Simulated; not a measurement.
# TePtS (model structure): second-harmonic generation and kin

How strongly does TePtS (model structure) double the frequency of light? The structure is a model built here, which may or may not match a known phase.

Method: DFT, PBE, plane-wave PAW, default files, scalar-relativistic, independent-particle optical response without local fields.

### 1. Set-up

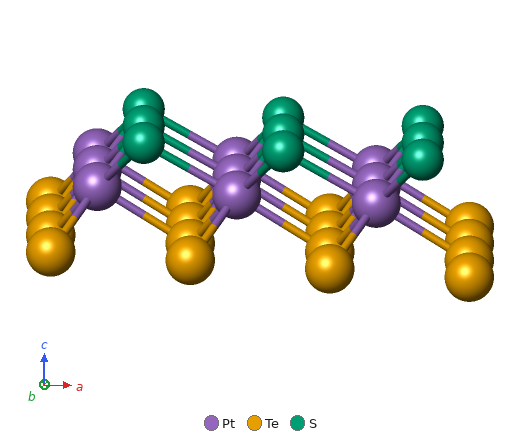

The starting structure, seen nearly edge on (platinum purple, tellurium orange, sulfur teal). 3×3×1 cells are drawn. Bonds to atoms that aren't drawn are left out. Some periodic images of atoms are drawn too.

The cell holds 3 atoms: 1 Pt, 1 Te and 1 S. Cell: a = 3.774 Å, b = 3.774 Å, c = 28.936 Å, α = 90.0°, β = 90.0°, γ = 120.0°. All Se replaced by S in a single layer of TePtSe. Vacuum lies along c. The height across the vacuum is the one that the program set for its solve, not the one typed.

### 2. Relaxation

The structure was built or cut out here, so it is relaxed before any spectrum is computed.

This step: DFT, PBE, plane-wave PAW, default files, scalar-relativistic, relaxation.

The input, input.yaml:

```yaml
crystal:
  lattice:
    - [3.77377525, 0.0, 0.0]
    - [-1.88688762, 3.26818523, 0.0]
    - [0.0, 0.0, 18.65900517]
  atoms:
    - { symbol: Pt, position: [0.33333333, 0.66666667, 0.50311653] }
    - { symbol: Te, position: [0.0, 0.0, 0.4311888] }
    - { symbol: S, position: [0.66666667, 0.33333333, 0.5688112] }
  periodic: [true, true, false]
kpoints:
  mp_grid: { grid: [8, 8, 1] }
scf:
  occupations: { method: fermi_dirac, width: 0.05 }
hamiltonian:
  xc: pbe
  pseudopotentials: { kind: paw }
output:
  forces: true
  stress: true
relax:
  f_tol: 0.02
  max_steps: 50
  cell: {}
```

Run with:

```sh
dft run input.yaml --threads 4 --pin off --max-ram 8192MiB --backend cpu --events-out ev --progress --plain --runs-dir out
```

Numbers of over 12 decimals in the logs are rounded to 6 here.

What it wrote:

```text
[...]
F+E_penalty+E_count = -20405.86243268 eV   max|allowed force component| = 2.344e-3 eV/Å   (the final SCF, on the basis selected at the relaxed cell)
  cell:  # Å, volume = 363.6353 Å³
    - [3.809342, -2.913958338102434e-9, 0]
    - [-1.904671, 3.298987, 0]
    - [0, 0, 28.935794]
  atoms:
    - { symbol: Pt, position: [0.333333, 0.666667, 0.325960] }
    - { symbol: Te, position: [0, 0, 0.276306] }
    - { symbol: S, position: [0.666667, 0.333333, 0.367007] }
[key lines of the parts left out:]
SCF converged after 9 iterations
Free energy (F): -20405.862433 eV
Fermi energy:    -5.019862 eV
P = ½ c Tr σ = 0.0171 N/m
```

The job ended after 7.9 s (4 threads of AMD EPYC 9R45, shared host; peak memory 0.69 GiB; 29 s of CPU time).

With the open boundary the program solves in a cell lengthened to 28.9 Å along the normal; volumes below are of that cell.

Relaxation path:

```csv
step,energy less that of the first step (eV),largest force component (eV/Å),volume (Å³)
1,0.0000,1.2612,356.88
2,0.0201,1.2155,364.60
3,-0.0753,0.2746,364.52
4,-0.0779,0.0448,363.17
5,-0.0781,0.0134,363.43
6,-0.0781,0.0024,363.64
7*,-0.0784,0.0023,363.64
```

Relaxation steps marked * repeat the geometry before them on a plane-wave basis chosen anew for their cell, so energy and pressure can jump there. Relaxation step 2 was tried and not accepted.

The run keeps the 6 symmetry operations that it works with, so distortions that break them were not tested.

```csv
cell as run,before,after,change
a (Å),3.774,3.809,+0.9 %
b (Å),3.774,3.809,+0.9 %
```

The atoms that moved most (Å, along periodic axes as changes of fractional coordinates times the final cell, across vacuum about the mean position):

```csv
atom,dx,dy,dz,length
Te2,0.000,0.000,-0.050,0.050
Pt1,0.000,0.000,0.044,0.044
S3,0.000,0.000,0.006,0.006
```

The relaxed structure:

```cif
data_structure
_symmetry_space_group_name_H-M 'P 1'
_symmetry_Int_Tables_number 1
_cell_length_a 3.8093
_cell_length_b 3.8093
_cell_length_c 28.9358
_cell_angle_alpha 90.000
_cell_angle_beta 90.000
_cell_angle_gamma 120.000
_cell_volume 363.64
loop_
_atom_site_label
_atom_site_type_symbol
_atom_site_fract_x
_atom_site_fract_y
_atom_site_fract_z
_atom_site_occupancy
Pt1 Pt 0.33333 0.66667 0.32596 1
Te2 Te 0.00000 0.00000 0.27631 1
S3 S 0.66667 0.33333 0.36701 1
```

The relaxation ends with a largest force component of 0.0023 eV/Å.

### 3. Ground state and bands

The self-consistent density comes first; it also tells whether there is a gap, which decides the occupations and the need for a Drude term.

This step: DFT, PBE, plane-wave PAW, default files, scalar-relativistic, ground state.

The input, input.yaml:

```yaml
crystal:
  lattice:
    - [3.8093422439, -2.9e-09, 0.0]
    - [-1.9046711194, 3.2989871564, 0.0]
    - [0.0, 0.0, 28.9357941462]
  atoms:
    - { symbol: Pt, position: [0.3333333333, 0.6666666667, 0.3259597467] }
    - { symbol: Te, position: [0.0, 0.0, 0.276305761] }
    - { symbol: S, position: [0.6666666667, 0.3333333333, 0.367006632] }
  periodic: [true, true, false]
kpoints:
  mp_grid: { grid: [8, 8, 1] }
  band_path:
    path:
      - [0.0, 0.0, 0.0]
      - [0.5, 0.0, 0.0]
      - [0.33333333, 0.33333333, 0.0]
      - [0.0, 0.0, 0.0]
    npoints: 20
scf:
  occupations: { method: fermi_dirac, width: 0.05 }
  n_extra_bands: 7
hamiltonian:
  xc: pbe
  pseudopotentials: { kind: paw }
output:
  forces: true
  stress: true
  populations: true
  write_bands: true
  write_density: true
  write_potential: true
  elf: true
  volumetric_format: npy
```

What it wrote:

```text
[...]
Crystal: 3 atoms, lattice volume = 363.635 Å³
Basis set: ecut = 420 eV, 7105 PW (Γ), exchange–correlation on 54×54×400 points (8 copies of the dense FFT grid, shifted against one another)
Bands: 27, of which v1, the nominal top of the filled ones, is band 20 counted from 1 (19 counted from 0)
[...]
k-points: 10 of 64 (time reversal used)
[...]
SCF 1 converged in 8 iterations: F = -20405.862433 eV  dr2 = 5.06e-8
[...]
SCF converged after 8 iterations
Free energy (F): -20405.862433 eV
[...]
Fermi energy:    -5.019875 eV
[...]
```

Wall time 4.2 s (4 threads); peak memory 0.85 GiB; 16 s of CPU time.

Numbers from this step:

| Quantity | Value |
| --- | --- |
| free energy | -20405.8624 eV |
| Fermi energy | -5.020 eV |
| gap by band count | 0.9863 eV |
| electrons | 40 |
| symmetry operations | 6 |
| gap on the path | 0.8874 eV |
| least direct gap on the path | 1.230 eV |

There is a gap, 0.89 eV on the path.

### 4. Spectrum

With the density converged, the vertical transitions are summed over the zone.

This step: DFT, PBE, plane-wave PAW, default files, scalar-relativistic, independent-particle optical response without local fields.

input.yaml, the sections that differ from step 3:

```yaml
kpoints:
  mp_grid: { grid: [8, 8, 1] }
scf:
  occupations: { method: fixed }
output:
  optics:
    e_range: [0, 10]
    de: 0.05
    sigma: 0.1
    nscf_kmesh: { grid: [15, 15, 1] }
    bands: { spectra_wanted_up_to: 10 }
# crystal, hamiltonian: as in step 3
```

What it wrote:

```text
[...]
Crystal: 3 atoms, lattice volume = 363.635 Å³
Basis set: ecut = 420 eV, 7105 PW (Γ)
Bands: 24, of which v1, the nominal top of the filled ones, is band 20 counted from 1 (19 counted from 0)
Symmetry: 6 space group operations
[...]
k-points: 10 of 64 (time reversal used)
[...]
SCF iter   1: F=—  HF=-20405.861851 eV  |F-HF|=—  |Δ(HF+E_count)|=         —  Δρ=1.51e-3  dr2=9.36e-3  ethr=1.77e-3  ⟨swp⟩=8.0  Hψ=1365  notcnv=0  defer=20
[...]
SCF iter  16: F=-20405.862471 eV  HF=-20405.862471 eV  |F-HF|=5.46e-11  |Δ(HF+E_count)|=  5.09e-11  Δρ=8.53e-9  dr2=2.38e-13  ethr=1.00e-12  ⟨swp⟩=18.2  Hψ=1363  notcnv=0
SCF 1 converged in 16 iterations: F = -20405.862471 eV  dr2 = 2.38e-13
[...]
NSCF: frozen V_eff on 27 k-points
[...]
output.optics: what the bands over the 51 summed would add to eps1, eps2 and the energy-loss function is held between a lower and an upper bound (10 Lanczos steps). eps1, eps2 and their loss function (loss_summed_bands) are given on every row as the summed bands alone make them. Along an axis, on a row where the two bounds hold the loss function to about 1 % of the greater of itself and 0.5 % of |1/eps|, its cell (loss_completed) is given, with the completed eps1 and eps2 that it is formed of (a cell that is left empty reads nan in the table and null in the record). The two bounds hold it so along every axis on all 201 rows up to 10.000 eV. [rest of the remark cut]
SCF converged after 16 iterations
Free energy (F): -20405.862471 eV
[...]
Internal energy: -20405.862471 eV  (E = F + TS)
E sigma→0 (E₀):  -20405.862471 eV
Fermi energy:    -5.511973 eV
[...]
--- Band table (eV; the first three rows and the last of 10) ---
  k-point 0: bands = [... 16 lower, -7.1915, -5.9738, -5.6181, -5.6181, -2.7001 (-2.7001°), -2.7001 (-2.7001°), -1.6274, -0.5944]
  k-point 1: bands = [... 16 lower, -7.4361, -6.1407, -5.6767, -5.5765, -3.6476, -2.9441, -1.2623, -0.2233]
  k-point 2: bands = [... 16 lower, -7.8875, -6.4819, -6.0798, -5.7299, -4.4027, -3.1708, -0.5949, -0.4602]
  k-point 9: bands = [... 16 lower, -8.4331, -7.6419, -6.9930, -6.4875, -4.5257, -3.4141, -0.4886, 1.4835]
  ° read free of the cell's end (the report's vacuum.weakly_bound_levels)
```

Elapsed: 21 s, on 4 threads; peak memory 1.4 GiB.

Read-outs, printed or worked out from the files:

* static polarisability along x: 9.840 Å
* onset (0.5 % absorbance, or the direct gap if higher): 1.259 eV
* strongest absorbance peak: 5.847 eV
* peak absorbance: 17.71 %
* least direct gap on the mesh: 1.259 eV
* bands summed: 51
* spectra valid up to: 14.51 eV
* program's estimate of the k-sum error in Im epsilon: 0.12 %
* electrons in the f-sum: 19.42

The absorbance of the free sheet, E ∥ x or y has structure finer than the step of the table below, so its rows give means over 0.5 eV, whole bins alone (the curve runs from 0 to 10 eV). Peaks (eV: height): 1.50: 14.0, 2.75: 15.6, 3.70: 9.35, 4.75: 8.12, 5.85: 17.7, 9.10: 8.40.

The absorbance of the free sheet, E ∥ x or y by photon energy; means over each step:

```csv
photon energy (eV),"absorbance of the free sheet, E ∥ x or y (%)"
0.5,0
1.0,1.19
1.5,12.6
2.0,11.8
2.5,12.2
3.0,13.0
3.5,7.75
4.0,7.17
4.5,6.84
5.0,7.13
5.5,13.8
6.0,14.8
6.5,13.2
7.0,7.81
7.5,5.99
8.0,5.44
8.5,5.84
9.0,7.73
9.5,7.54
```

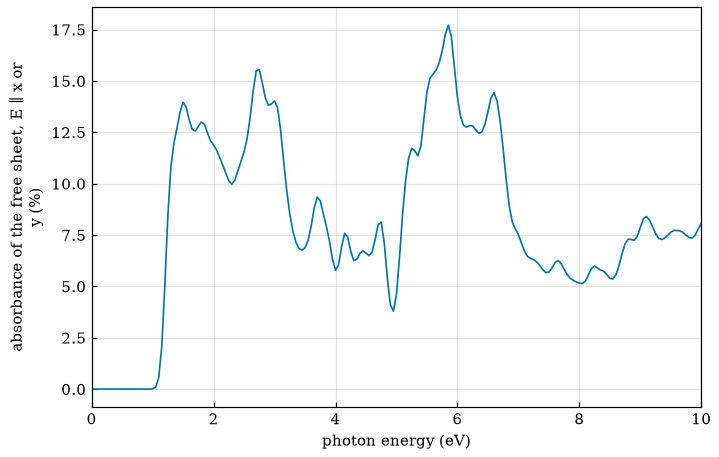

Absorbance of the free sheet, E ∥ x or y against photon energy.

### 5. Second-order susceptibility

Perturbation theory gives the static χ(2) as a third derivative of the energy, with local fields and without empty bands; it vanishes with a centre of inversion.

This step: DFT, PBE, plane-wave PAW, default files, scalar-relativistic, static second-order response by perturbation theory.

Edit input.yaml of step 4 so:

```diff
@@ -17,8 +17,3 @@
   pseudopotentials: { kind: paw }
-output:
-  optics:
-    e_range: [0, 10]
-    de: 0.05
-    sigma: 0.1
-    nscf_kmesh: { grid: [15, 15, 1] }
-    bands: { spectra_wanted_up_to: 10 }
+dielectric:
+  raman: true
```

What it wrote:

```text
[...]
Crystal: 3 atoms, lattice volume = 363.635 Å³
Basis set: ecut = 420 eV, 7105 PW (Γ), exchange–correlation on 54×54×400 points (8 copies of the dense FFT grid, shifted against one another)
Bands: 24, of which v1, the nominal top of the filled ones, is band 20 counted from 1 (19 counted from 0)
[...]
k-points: 21 of 64 (irreducible under 2 space group operations, time reversal used)
[...]
SCF 1 converged in 14 iterations: F = -20405.862431 eV  dr2 = 1.12e-11
[...]
DFPT response loops at Γ: preconditioner auto → none (the input reference at scf.mixing.eps_inf says where Resta's filter doesn't serve); β = 0.50; Broyden in place of MSR1
[...]
Bands: 21, of which v1, the nominal top of the filled ones, is band 20 counted from 1 (19 counted from 0)
k-points: 105 of 392 (irreducible under 2 space group operations, time reversal used)
[...]
SCF 1 converged in 8 iterations: F = -20405.851175 eV  dr2 = 2.53e-11
[...]
SCF converged after 14 iterations
Free energy (F): -20405.862431 eV
[...]
Fermi energy:    -5.512030 eV
[...]
ε∞ (high-frequency dielectric tensor):
[...]
α∞ (the layer's polarisability for a field applied outside it; Å, Gaussian; ε∞ is over the cell's 28.936 Å):
[...]
solved inside a basis spanned on kpoints, on 14×14×2 k-points: ε∞ is read to err by 2.1e-2, Z* by 2.0e-2 e (field_mesh: kpoints solves on kpoints); Z* is corrected for what the basis lacks
[...]
```

Run time: 4.6 min. Hardware: 4 threads; peak memory 2.5 GiB; 17 min of CPU time.

This step gave:

| Property | Result |
| --- | --- |
| largest chi(2) component at low energy | 238.3 nm pm/V |

Static second-order susceptibility; symmetry ties some of these components together, cell value times cell height. Chi2, by row:

```csv
component,χ(2) (nm·pm/V)
xxy,-238.3
xxz,27.32
yyy,238.3
yyz,27.32
```

### 6. Summary of results

```json
{"gap on the path": "0.887 eV", "least direct gap on the path": "1.23 eV", "static polarisability along x": "9.84 Å", "onset (0.5 % absorbance, or the direct gap if higher)": "1.26 eV", "strongest absorbance peak": "5.85 eV", "peak absorbance": "17.7 %", "largest chi(2) component at low energy (second-order susceptibility)": "238 nm pm/V"}
```

What this shows: The largest component at low energy is 238 nm pm/V. In the base spectrum excitons and phonon-assisted transitions are missing, and so are local fields; PBE gaps are as a rule too small, which pulls the onset down and the polarisability up. In the base run ε includes the program's bounded estimate of what the bands above those summed add. Spin-orbit coupling is left out although heavy atoms are present. In the base run the cell is 28.9 Å high, and the in-plane polarisability is (ε − 1) times that height over 4π; a run in another cell uses its own height.

[Logs are printed without paths, hosts, clocks, repeated set-up lines and the standing remarks that a program may print on its own settings, such as how far it seeks lower states.]

[Hosts, paths, dates, database ids (printed as entryN), source tags and the programs' standing remarks are cut or masked in the printed files.]
